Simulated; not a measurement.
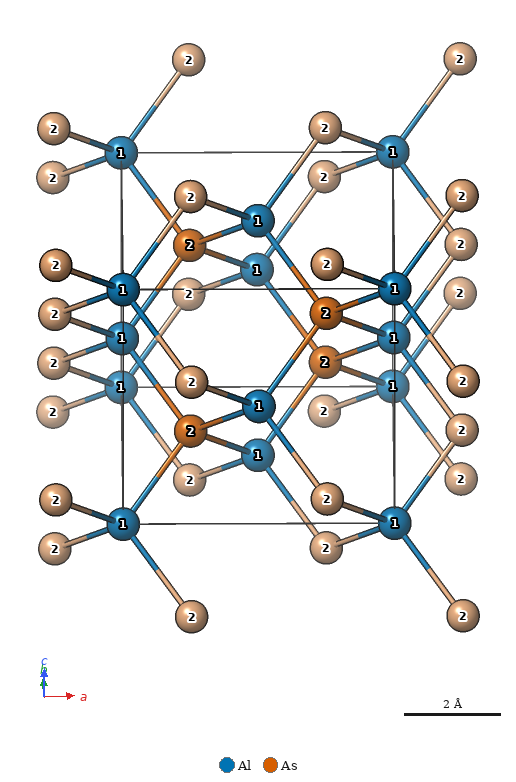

**Figure 1.** The input geometry (ball-and-stick view of the cell 4 times as large as that of the calculation, set on its symmetry axes, seen at an oblique angle; neighbours outside the cell are drawn fainter; atoms are numbered from 1 in the order of the input). An atom can appear more than once, as a periodic image. Near neighbours in the periodic cell (some may lie outside the picture): Al has 4 As at 2.45 Å; As has 4 Al at 2.45 Å.

**Single-point calculation, with input and output: AlAs**

System: AlAs (F-43m, 2 atoms in the cell).
Method: DFT LDA, scalar-relativistic, plane waves, PAW, PAW set soft_1, no spin polarisation.

The structure derives from an entry of the Crystallography Open Database. Figures and captions count atoms from 1; the log counts them from 0 in places.

The program's output
```
Warning: [file] the record states the generating functional pbe (its physics header spells it `PBE`), which answers neither for hamiltonian.xc's functional nor for the lda family's — results may be inconsistent (PPs are generated against a specific XC)
Warning: [file] the record states the generating functional pbe (its physics header spells it `PBE`), which answers neither for hamiltonian.xc's functional nor for the lda family's — results may be inconsistent (PPs are generated against a specific XC)
Engine: dft, aarch64-unknown-linux-gnu
Pseudopotentials: kind: paw
Pseudopotential: Al, paw, valence charge 3, recommended cutoff 420 eV (normal), [file]
Pseudopotential: As, paw, valence charge 15, recommended cutoff 420 eV (normal), [file]
Functional definition: SPW92
  exchange = slater_x
  correlation = pw_c
Crystal: 2 atoms, lattice volume = 45.350 Å³
Basis set: ecut = 420 eV, 893 PW (Γ)
Bands: 13, of which v1, the nominal top of the filled ones, is band 9 counted from 1 (8 counted from 0)
Symmetry: 24 space group operations
Space group: F-43m (ITA 216), of the structure as read, at distance tolerance 3.6e-5 Å
k-points: 16 of 216 (time reversal used)
Non-local potential: Al, projectors of the file, l = 0: 2, l = 1: 2, l = 2: 1
Non-local potential: As, projectors of the file, l = 0: 2, l = 1: 2, l = 2: 3, l = 3: 1
PAW form: soft (Blöchl's): semilocal exchange-correlation on the pseudo side does not see the compensation charge
PAW frozen core: Al, regenerated for the run's functional, and the local potential with it (the file was generated under x = pbe(κ = 0.804, μ = 0.2195149727645171), c = pbe(β = 0.06672455060314922))
PAW frozen core: As, regenerated for the run's functional, and the local potential with it (the file was generated under x = pbe(κ = 0.804, μ = 0.2195149727645171), c = pbe(β = 0.06672455060314922))
PAW one-centre angular grid: Al, 110 points (default); XC on 64 Gauss nodes
PAW one-centre angular grid: As, 590 points (default); XC on 64 Gauss nodes
Initial density: superposition of atomic densities (chi_scale 0.1, normalization cell, long waves kept (reshape's long-wave potential 0.00 eV rms))
Initial wavefunctions: pseudopotential atomic-orbital guess
Functional: x = slater, c = lda
SCF iter   1: F=—  HF=-5287.740397 eV  |F-HF|=—  |Δ(HF+E_count)|=         —  Δρ=3.74e-2  dr2=7.66e-1  ethr=3.10e-3  ⟨swp⟩=5.2  Hψ=1228  notcnv=0
preconditioner: auto → none  [insulator: Δε(μ)=1.907 eV  Ē_g=10.123 eV  σ=0.100 eV  W_gap=1.00  n_scr=14 (ndim 8)  ℏωp=15.6 eV  f_vac=0.000  D(μ)=0.00/eV (n_scr^D=0)  ε∞_Penn≈3.4]
SCF iter   2: F=—  HF=-5287.508391 eV  |F-HF|=—  |Δ(HF+E_count)|=   2.32e-1  Δρ=1.58e-2  dr2=8.41e-2  ethr=3.10e-3  ⟨swp⟩=2.1  Hψ=419  notcnv=0
SCF iter   3: F=—  HF=-5287.483364 eV  |F-HF|=—  |Δ(HF+E_count)|=   2.50e-2  Δρ=4.27e-3  dr2=8.65e-3  ethr=4.67e-4  ⟨swp⟩=2.5  Hψ=402  notcnv=0
SCF iter   4: F=—  HF=-5287.479801 eV  |F-HF|=—  |Δ(HF+E_count)|=   3.56e-3  Δρ=9.01e-4  dr2=2.08e-4  ethr=4.81e-5  ⟨swp⟩=2.1  Hψ=343  notcnv=0
SCF iter   5: F=—  HF=-5287.479758 eV  |F-HF|=—  |Δ(HF+E_count)|=   4.27e-5  Δρ=1.70e-4  dr2=5.03e-6  ethr=1.15e-6  ⟨swp⟩=2.0  Hψ=292  notcnv=0
SCF iter   6: F=—  HF=-5287.479758 eV  |F-HF|=—  |Δ(HF+E_count)|=   4.68e-7  Δρ=2.04e-5  dr2=6.76e-8  ethr=5.56e-10  ⟨swp⟩=4.0  Hψ=1106  notcnv=0
SCF iter   7: F=-5287.479758 eV  HF=-5287.479758 eV  |F-HF|=4.18e-10  |Δ(HF+E_count)|=   1.87e-8  Δρ=8.45e-7  dr2=2.17e-10  ethr=3.76e-10  ⟨swp⟩=4.6  Hψ=809  notcnv=0
SCF 1 converged in 7 iterations: F = -5287.479758 eV  dr2 = 2.17e-10
  greatest PAW one-centre occupation: 0.999 electrons in one spin orbital (limit 2), on the As atom at site 1 (counted from 0), in its partial waves of l = 2
SCF converged after 7 iterations
Free energy (F): -5287.479758 eV
Harris-Foulkes:  -5287.479758 eV  (|F-HF|=4.18e-10)
Internal energy: -5287.479758 eV  (E = F + TS)
E sigma→0 (E₀):  -5287.479758 eV
Fermi energy:    6.542240 eV
--- Per-component energies (eV) ---
  E_band       = -277.046863
  E_kinetic    = 121.371192
  E_local      = -2387.137111  (includes V_loc(G=0)·N_el)
  E_nonlocal   = -378.967027
  E_hartree    = 1296.823413
  E_xc         = -107.756796
  E_vxc        = -103.689033  (∫ρ·V_xc dr)
  E_paw        = -2377.608308  (= ΣΔE_a)
  E_vpaw       = -122.270822  (= ΣTr[D̂ρ^β])
  E_aug_tail   = -0.000008  (compensation charges beyond the density's cutoff)
  E_ewald      = -1456.336059
  E_core_change = 2.130946  (= ΣΔE_core)
  E_smearing   = -0.000000  (= −TS)
  E_closure    = 0.000000  (closes the sum)
  Σ components = -5287.479758   (vs F -5287.479758, Δ=0.00e0)
--- Forces (eV/Å), atoms counted from 1 ---
  atom   1  Al    -0.00000000     0.00000000     0.00000000
  atom   2  As     0.00000000     0.00000000     0.00000000
  max |Σ_I F_I| component: 1.78e-16 eV/Å
--- Stress (GPa, compression-positive) ---
       -1.222236       0.000000      -0.000000
        0.000000      -1.222236       0.000000
       -0.000000       0.000000      -1.222236
  P = ⅓ Tr σ = -1.2222 GPa (-12.222 kbar)
--- Band table (eV; the first three rows and the last of 16) ---
  k-point 0: bands = ["-28.6564", "-28.6564", "-28.6564", "-28.6459", "-28.6459", "-6.0397", "5.8690", "5.8690", "5.8690", "7.7166", "10.1315", "10.1315", "10.1315"]
  k-point 1: bands = ["-28.6563", "-28.6561", "-28.6561", "-28.6458", "-28.6458", "-5.7736", "3.7394", "5.6075", "5.6075", "8.5584", "10.5640", "10.5640", "10.9653"]
  k-point 2: bands = ["-28.6561", "-28.6557", "-28.6557", "-28.6457", "-28.6457", "-5.1017", "1.3543", "5.2097", "5.2097", "8.1124", "10.6996", "10.6996", "13.2219"]
  k-point 15: bands = ["-28.6565", "-28.6551", "-28.6545", "-28.6462", "-28.6452", "-4.0725", "0.6717", "2.9247", "3.1756", "8.9616", "9.9091", "12.9030", "13.6194"]
```

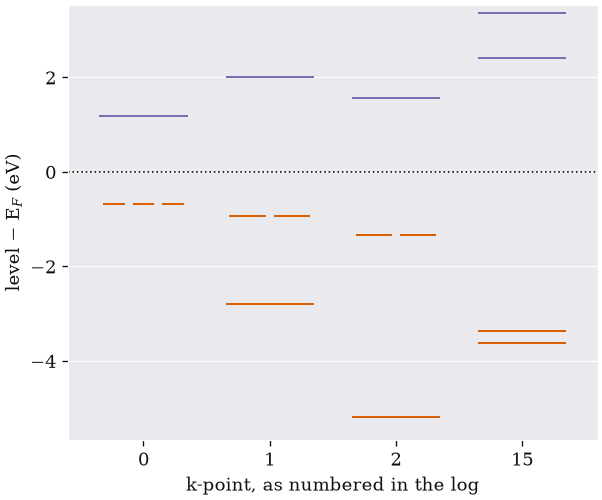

**Figure 2.** Kohn–Sham levels near the Fermi level (dotted) at the few k-points that the log prints; levels within 0.02 eV of each other stand side by side. Among these points the highest filled and lowest empty levels are 1.85 eV apart; the gap on the full mesh, 1.35 eV, has an edge at a point that isn't printed.

This output came from the following input.

Input
```yaml
crystal:
  lattice:
    - [0.0, 2.8304, 2.8304]
    - [2.8304, 0.0, 2.8304]
    - [2.8304, 2.8304, 0.0]
  atoms:
    - { symbol: Al, position: [0.0, 0.0, 0.0] }
    - { symbol: As, position: [0.75, 0.75, 0.75] }
basis:
  ecutwfc: 420
kpoints:
  mp_grid: { grid: [6, 6, 6] }
hamiltonian:
  xc: lda
  pseudopotentials: { kind: paw, paw: { folder: soft_1 } }
scf:
  occupations: { method: gaussian, width: 0.1 }
output:
  forces: true
  stress: true
  eigenvalues: true
```

Launch command:
```bash
dft run input.yaml --threads 1 --pin off --max-ram 3072MiB --backend cpu --events-out ev --progress --plain --runs-dir out
```

Key numbers

```json
{"quantity": "outcome", "value": "converged"}
{"quantity": "space group (tolerance 0.01 Å)", "value": "F-43m (216)"}
{"quantity": "electrons treated", "value": "18"}
{"quantity": "free energy", "value": "−5287.4798 eV"}
{"quantity": "Fermi energy", "value": "6.542 eV"}
{"quantity": "gap on the k-point mesh", "value": "1.35 eV"}
{"quantity": "pressure", "value": "−1.22 GPa"}
{"quantity": "largest force (length of the vector)", "value": "under 0.001 eV/Å"}
{"quantity": "hardware", "value": "1 thread of Arm Neoverse V2, 24 GiB of memory available, shared host"}
{"quantity": "wall time", "value": "1.1 s"}
{"quantity": "peak memory", "value": "0.27 GiB"}
```

Remarks

The program warns: the PAW datasets were made with another functional.
